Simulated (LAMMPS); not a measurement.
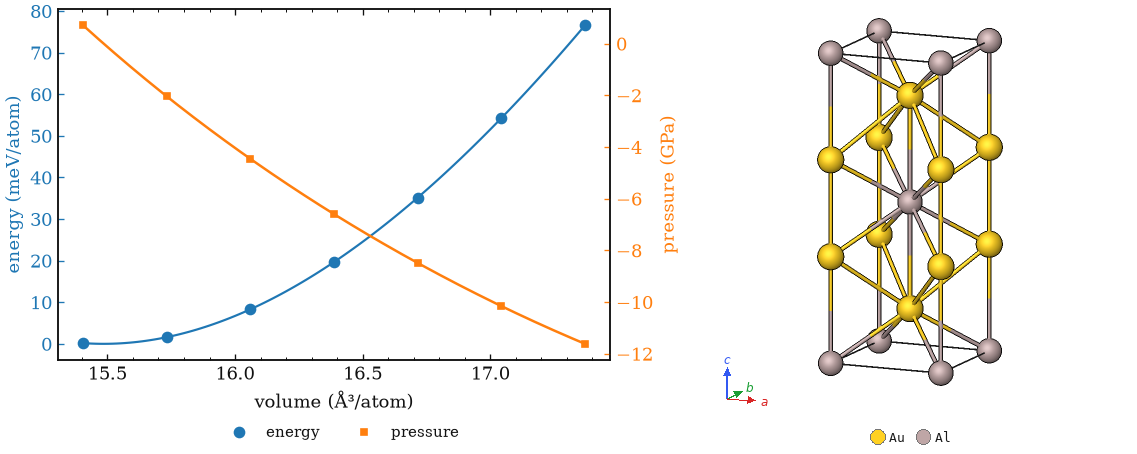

Figure. Energy and pressure against volume for AlAu₂, space group I4/mmm (No. 139). The conventional cell is drawn beside the plot.

A third-order Birch–Murnaghan fit gives V0 = 15.48 Å³/atom, B0 = 134 GPa and B′ = 4.9. The energy rises from 0.18 meV/atom at volume 15.40 Å³/atom to 76.56 meV/atom at 17.37 Å³/atom. The pressure falls from 0.71 GPa at volume 15.40 Å³/atom to −11.62 GPa at 17.37 Å³/atom, and changes sign near 15.49 Å³/atom.

Method: interatomic potential or force field; energies at scaled volumes of the given cell, shape and fractions fixed unless a setting frees them, counted from the fit's minimum, third-order Birch-Murnaghan fit (LAMMPS 22 Jul 2025 update 4). All runs: no spin-orbit coupling.

| setting | value |
| --- | --- |
| method | MEAM |
| potentials | library.meam |

The given structure:
```yaml
crystal:
  lattice:
    - [-1.67151, 1.67151, 4.39908]
    - [1.67151, -1.67151, 4.39908]
    - [1.67151, 1.67151, -4.39908]
  atoms:
    - { symbol: Au, position: [0.34373, 0.34373, 0.00000] }
    - { symbol: Au, position: [0.65627, 0.65627, 0.00000] }
    - { symbol: Al, position: [0.00000, 0.00000, 0.00000] }
```

Note: cross terms by mixing rule; shape and atomic fractions are frozen while scaling, which makes layered, chain and framework solids too stiff.

Run time: the LAMMPS run behind this needed 0.08 s of wall time on one thread of Arm Neoverse V2. Launch command: `lmp -in in.lammps -log none -nocite`. The host was shared with other jobs, which can slow a run.
